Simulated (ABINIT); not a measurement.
# Bands of PbTe along high-symmetry lines

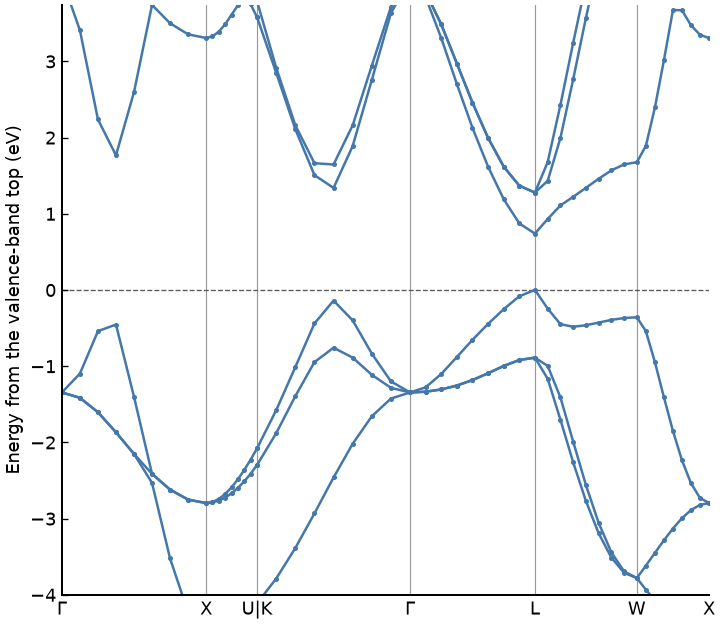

PbTe, cubic, space group Fm3̄m (No. 225), with a = 6.462 Å. The bands below were taken from a PBE calculation by ABINIT (a plane-wave cutoff of 1061 eV). Dots are the computed points. Zero is the top of the valence band.

Both band edges lie at L on this path. The gap is 0.74 eV and direct on this path, to within 0.01 eV. The run leaves out spin–orbit coupling, which for Pb and Te splits and shifts bands noticeably.

| point | highest filled (eV) | lowest empty (eV) | difference (eV) |
| --- | --- | --- | --- |
| Γ | −1.35 | 4.08 | 5.43 |
| X | −2.80 | 3.31 | 6.10 |
| U | −2.08 | 3.58 | 5.66 |
| K | −2.08 | 3.58 | 5.66 |
| L | 0.00 | 0.74 | 0.74 |
| W | −0.36 | 1.68 | 2.04 |

Some of these levels lie outside the frame of the plot.

Measured cost of this study's runs, whether or not they are used above (ABINIT, PBE, TePb, 2 atoms, cutoff 39 Ha), all on 8 MPI ranks of Intel Xeon Platinum 8488C (Sapphire Rapids), shared host:

| run | k-mesh | wall time |
| --- | --- | --- |
| SCF | 6×6×6 | 14 s |
| bands | – | 22 s |

Each time is that of one step. Some steps read the files of earlier runs, which need not all be listed here.
